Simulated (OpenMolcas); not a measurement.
**Run report: Fe⁴⁺, multiconfigurational calculation**

Fe⁴⁺, among 5 point charges of −1.5 e at 1.64 Å, square pyramid (C4v), axial distortion 1.09, whose field is part of the energies. Computed at this level: state-averaged SS-CASPT2, IPEA shift 0.25, imaginary shift 0.1 hartree, closed shells 3s 3p correlated, active space 4 electrons in the shell 3d, basis ANO-RCC-VTZP, DKH2 scalar Hamiltonian, spin-orbit coupling by RASSI with atomic mean-field integrals (OpenMolcas).

### The input
```
&GATEWAY
Coord
1

Fe 0.0 0.0 0.0
Basis=ANO-RCC-VTZP
Group=NoSym
NoMove
AngMom=0.0 0.0 0.0
AMFI
XField
5 Angstrom 0
1.640000 0.000000 0.000000 -1.500000
0.000000 1.640000 0.000000 -1.500000
-1.640000 0.000000 0.000000 -1.500000
0.000000 -1.640000 0.000000 -1.500000
0.000000 0.000000 1.787600 -1.500000
&SEWARD
&RASSCF
FileOrb=start.orb
Symmetry=1
Spin=5
nActEl=4 0 0
Inactive=9
Ras2=5
CIRoot=5 5 1
SDav=5
CIMx=300
Iter=120 100
PrWF=0.3
OrbListing=Nothing
MaxOrb=0
>>> COPY $Project.JobIph JOB001
&RASSCF
FileOrb=start.orb
Symmetry=1
Spin=3
nActEl=4 0 0
Inactive=9
Ras2=5
CIRoot=45 45 1
SDav=45
CIMx=300
Iter=120 100
PrWF=0.3
OrbListing=Nothing
MaxOrb=0
>>> COPY $Project.JobIph JOB002
&RASSCF
FileOrb=start.orb
Symmetry=1
Spin=1
nActEl=4 0 0
Inactive=9
Ras2=5
CIRoot=50 50 1
SDav=50
CIMx=300
Iter=120 100
PrWF=0.3
OrbListing=Nothing
MaxOrb=0
>>> COPY $Project.JobIph JOB003
&RASSI
NrOfJobIphs=3 5 45 50
1 2 3 4 5
1 2 3 4 5 6 7 8 9 10 11 12 13 14 15 16 17 18 19 20 21 22 23 24 25 26 27
28 29 30 31 32 33 34 35 36 37 38 39 40 41 42 43 44 45
1 2 3 4 5 6 7 8 9 10 11 12 13 14 15 16 17 18 19 20 21 22 23 24 25 26 27
28 29 30 31 32 33 34 35 36 37 38 39 40 41 42 43 44 45 46 47 48 49 50
IphNames
JOB001
JOB002
JOB003
EJob
SpinOrbit
DIPRint=1.0
SOCoupling=1000.0
Subsets=2
Property=9
'ANGMOM' 1 'ANGMOM' 2 'ANGMOM' 3 'MLTPL  1' 1 'MLTPL  1' 2 'MLTPL  1' 3
'AMFI' 1 'AMFI' 2 'AMFI' 3
SOProperty=3
'ANGMOM' 1 'ANGMOM' 2 'ANGMOM' 3
>>> COPY JOB001 $Project.JobIph
&CASPT2
Multistate=5 1 2 3 4 5
NoMult
Frozen=5
IPEA=0.25
Imaginary=0.1
MaxIter=60
WThr=0.0 0.3 0.05
PrWF=0.5
NoMix
>>> COPY JOB002 $Project.JobIph
&CASPT2
Multistate=45 1 2 3 4 5 6 7 8 9 10 11 12 13 14 15 16 17 18 19 20 21 22
23 24 25 26 27 28 29 30 31 32 33 34 35 36 37 38 39 40 41 42 43 44 45
NoMult
Frozen=5
IPEA=0.25
Imaginary=0.1
MaxIter=60
WThr=0.0 0.3 0.05
PrWF=0.5
NoMix
>>> COPY JOB003 $Project.JobIph
&CASPT2
Multistate=50 1 2 3 4 5 6 7 8 9 10 11 12 13 14 15 16 17 18 19 20 21 22
23 24 25 26 27 28 29 30 31 32 33 34 35 36 37 38 39 40 41 42 43 44 45 46
47 48 49 50
NoMult
Frozen=5
IPEA=0.25
Imaginary=0.1
MaxIter=60
WThr=0.0 0.3 0.05
PrWF=0.5
NoMix
```

The file start.orb holds starting orbitals from an earlier step. A driver script formed the levels outside the program, from RASSI's spin-orbit matrix and the CASPT2 energies (for multi-state variants, the effective Hamiltonian), averaged over the components of each term or state. The log and the time are those of the CASPT2 step.

Hardware: 1 thread of Intel Xeon (Sapphire Rapids), 64 GiB of memory available, shared host.

Launched with:
```bash
OMP_NUM_THREADS=1 MOLCAS_MEM=1689 MOLCAS_PROJECT=a pymolcas a.inp > a.log  # once for each step of the input, in one work folder
```

### Log (extracts)
```
--- CASPT2 ---
Orbital specifications:
      -----------------------

      Symmetry species                           1
                                                 a
      Frozen orbitals                            5
      Inactive orbitals                          4
      Active orbitals                            5
      Secondary orbitals                        45
      Deleted orbitals                           0
      Number of basis functions                 59
Type of calculation                        SS-CASPT2
      Fock operator                              state-specific
      IPEA shift                                 0.25
      Real shift                                 0.00
      Imaginary shift                            0.10
      The input orbitals will be transformed to quasi-canonical
Reference energy:       -1277.0637517073
      E2 (Non-variational):      -0.3337861691
      Shift correction:          -0.0000515794
      E2 (Variational):          -0.3338377485
      Total energy:           -1277.3975894558
      Residual norm:              0.0000003920
      Reference weight:           0.96359
      Contributions to the CASPT2 correlation energy
      Active & Virtual Only:         -0.0417054911
      One Inactive Excited:          -0.1701454578
      Two Inactive Excited:          -0.1219352202
Reference energy:       -1277.0454445769
      E2 (Non-variational):      -0.3332112524
      Shift correction:          -0.0000507747
      E2 (Variational):          -0.3332620271
      Total energy:           -1277.3787066040
      Residual norm:              0.0000004426
      Reference weight:           0.96379
      Contributions to the CASPT2 correlation energy
      Active & Virtual Only:         -0.0412748681
      One Inactive Excited:          -0.1701449329
      Two Inactive Excited:          -0.1217914514
::    CASPT2 Root  1     Total energy:  -1277.39758946
::    CASPT2 Root  2     Total energy:  -1277.37870660
::    CASPT2 Root  3     Total energy:  -1277.35656336
::    CASPT2 Root  4     Total energy:  -1277.35589963
::    CASPT2 Root  5     Total energy:  -1277.35589963
--- CASPT2 ---
Orbital specifications:
      -----------------------

      Symmetry species                           1
                                                 a
      Frozen orbitals                            5
      Inactive orbitals                          4
      Active orbitals                            5
      Secondary orbitals                        45
      Deleted orbitals                           0
      Number of basis functions                 59
Type of calculation                        SS-CASPT2
      Fock operator                              state-specific
      IPEA shift                                 0.25
      Real shift                                 0.00
      Imaginary shift                            0.10
      The input orbitals will be transformed to quasi-canonical
Reference energy:       -1276.9357410532
      E2 (Non-variational):      -0.3412576379
      Shift correction:          -0.0000553642
      E2 (Variational):          -0.3413130021
      Total energy:           -1277.2770540554
      Residual norm:              0.0000008210
      Reference weight:           0.96249
      Contributions to the CASPT2 correlation energy
      Active & Virtual Only:         -0.0458660433
      One Inactive Excited:          -0.1768632376
      Two Inactive Excited:          -0.1185283570
Reference energy:       -1276.9357410532
      E2 (Non-variational):      -0.3412576358
      Shift correction:          -0.0000553642
      E2 (Variational):          -0.3413130001
      Total energy:           -1277.2770540533
      Residual norm:              0.0000008210
      Reference weight:           0.96249
      Contributions to the CASPT2 correlation energy
      Active & Virtual Only:         -0.0458660393
      One Inactive Excited:          -0.1768632396
      Two Inactive Excited:          -0.1185283569
::    CASPT2 Root  1     Total energy:  -1277.27705406
::    CASPT2 Root  2     Total energy:  -1277.27705405
::    CASPT2 Root  3     Total energy:  -1277.27758902
::    CASPT2 Root  4     Total energy:  -1277.27523820
::    CASPT2 Root  5     Total energy:  -1277.26870274
::    CASPT2 Root  6     Total energy:  -1277.26135648
::    CASPT2 Root  7     Total energy:  -1277.26135647
::    CASPT2 Root  8     Total energy:  -1277.25917818
::    CASPT2 Root  9     Total energy:  -1277.25797228
::    CASPT2 Root 10     Total energy:  -1277.26113178
::    CASPT2 Root 11     Total energy:  -1277.26113180
::    CASPT2 Root 12     Total energy:  -1277.26214579
::    CASPT2 Root 13     Total energy:  -1277.25715313
::    CASPT2 Root 14     Total energy:  -1277.24943208
::    CASPT2 Root 15     Total energy:  -1277.24943210
::    CASPT2 Root 16     Total energy:  -1277.25491770
::    CASPT2 Root 17     Total energy:  -1277.24818984
::    CASPT2 Root 18     Total energy:  -1277.24818985
::    CASPT2 Root 19     Total energy:  -1277.23775055
::    CASPT2 Root 20     Total energy:  -1277.24047274
::    CASPT2 Root 21     Total energy:  -1277.23871264
::    CASPT2 Root 22     Total energy:  -1277.23871264
::    CASPT2 Root 23     Total energy:  -1277.23599675
::    CASPT2 Root 24     Total energy:  -1277.23221866
::    CASPT2 Root 25     Total energy:  -1277.23221865
::    CASPT2 Root 26     Total energy:  -1277.22935460
::    CASPT2 Root 27     Total energy:  -1277.22487509
::    CASPT2 Root 28     Total energy:  -1277.21830024
::    CASPT2 Root 29     Total energy:  -1277.21407177
::    CASPT2 Root 30     Total energy:  -1277.21407178
--- CASPT2 ---
Orbital specifications:
      -----------------------

      Symmetry species                           1
                                                 a
      Frozen orbitals                            5
      Inactive orbitals                          4
      Active orbitals                            5
      Secondary orbitals                        45
      Deleted orbitals                           0
      Number of basis functions                 59
Type of calculation                        SS-CASPT2
      Fock operator                              state-specific
      IPEA shift                                 0.25
      Real shift                                 0.00
      Imaginary shift                            0.10
      The input orbitals will be transformed to quasi-canonical
Reference energy:       -1276.8793854750
      E2 (Non-variational):      -0.3441737604
      Shift correction:          -0.0000561009
      E2 (Variational):          -0.3442298612
      Total energy:           -1277.2236153362
      Residual norm:              0.0000006175
      Reference weight:           0.96218
      Contributions to the CASPT2 correlation energy
      Active & Virtual Only:         -0.0460020908
      One Inactive Excited:          -0.1844430579
      Two Inactive Excited:          -0.1137286117
Reference energy:       -1276.8785533932
      E2 (Non-variational):      -0.3447835702
      Shift correction:          -0.0000563143
      E2 (Variational):          -0.3448398846
      Total energy:           -1277.2233932778
      Residual norm:              0.0000006465
      Reference weight:           0.96206
      Contributions to the CASPT2 correlation energy
      Active & Virtual Only:         -0.0461892208
      One Inactive Excited:          -0.1841615540
      Two Inactive Excited:          -0.1144327955
::    CASPT2 Root  1     Total energy:  -1277.22361534
::    CASPT2 Root  2     Total energy:  -1277.22339328
::    CASPT2 Root  3     Total energy:  -1277.22339327
::    CASPT2 Root  4     Total energy:  -1277.22254999
::    CASPT2 Root  5     Total energy:  -1277.21311917
::    CASPT2 Root  6     Total energy:  -1277.21311920
::    CASPT2 Root  7     Total energy:  -1277.21315971
::    CASPT2 Root  8     Total energy:  -1277.21341428
::    CASPT2 Root  9     Total energy:  -1277.21197426
::    CASPT2 Root 10     Total energy:  -1277.20980005
::    CASPT2 Root 11     Total energy:  -1277.20626916
::    CASPT2 Root 12     Total energy:  -1277.20626918
::    CASPT2 Root 13     Total energy:  -1277.20409992
::    CASPT2 Root 14     Total energy:  -1277.19091575
::    CASPT2 Root 15     Total energy:  -1277.18978538
::    CASPT2 Root 16     Total energy:  -1277.18978538
::    CASPT2 Root 17     Total energy:  -1277.18728706
::    CASPT2 Root 18     Total energy:  -1277.19464769
::    CASPT2 Root 19     Total energy:  -1277.19382008
::    CASPT2 Root 20     Total energy:  -1277.17857053
::    CASPT2 Root 21     Total energy:  -1277.18052908
::    CASPT2 Root 22     Total energy:  -1277.18052909
::    CASPT2 Root 23     Total energy:  -1277.16313530
::    CASPT2 Root 24     Total energy:  -1277.16240891
::    CASPT2 Root 25     Total energy:  -1277.16792011
::    CASPT2 Root 26     Total energy:  -1277.15896938
::    CASPT2 Root 27     Total energy:  -1277.15896940
::    CASPT2 Root 28     Total energy:  -1277.16012323
::    CASPT2 Root 29     Total energy:  -1277.14515023
::    CASPT2 Root 30     Total energy:  -1277.13701518
```

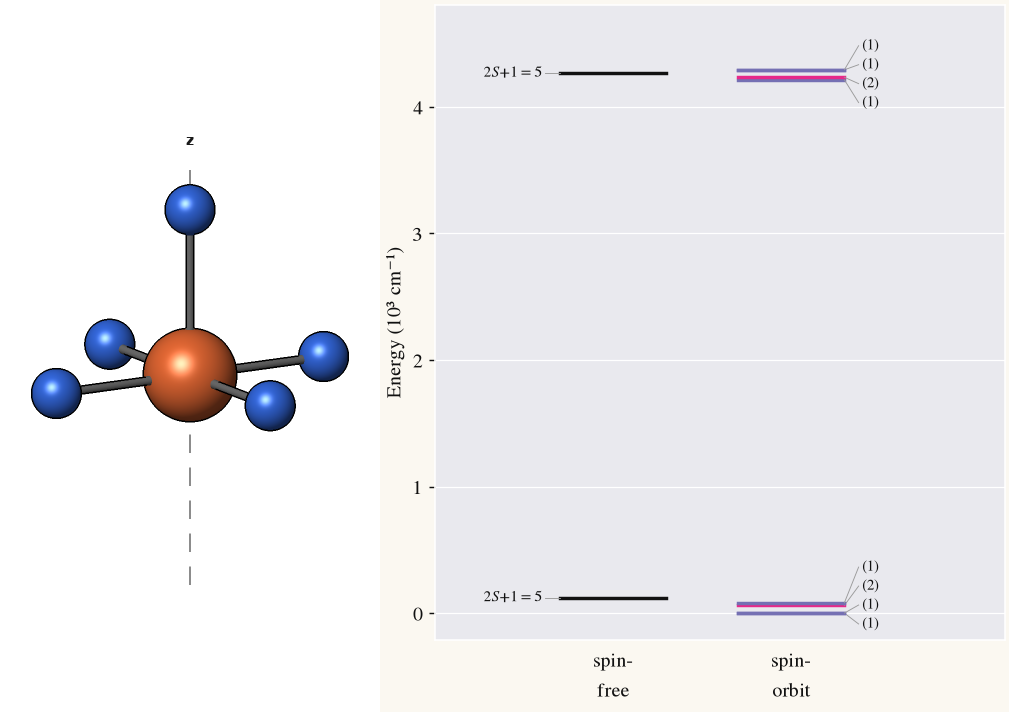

*Fe⁴⁺ (3d⁴) among 5 point charges of −1.5 e at 1.64 Å, arranged as: square pyramid (C4v), axial distortion 1.09, with its levels. Labels give the representation in O, Td, D4 or D3 as the site allows (double group for half-integer spin) where it could be assigned and, in brackets, the degeneracy; spin-free states, where drawn, share the zero of the spin-orbit levels.*

The ground level is non-degenerate, 100 % from states of spin multiplicity 5. The next level lies only 0.20 cm⁻¹ higher, so the two form a quasi-doublet; the first real gap is 61 cm⁻¹.

### Summary

```tsv
quantity	value
outcome	converged
energy of the lowest spin-free term	−1277.39759 hartree
energy of the lowest spin-orbit level	−1277.39814 hartree
CASPT2 correlation energy	−0.3338 hartree
largest spread among components of a term	0.0 cm⁻¹
lowest reference weight	0.952
wall time	35 s
```

### Notes

To bear in mind: point charges lack covalency, field too small at true ligand charges; small active space favours high spin, ground spin may be wrong.
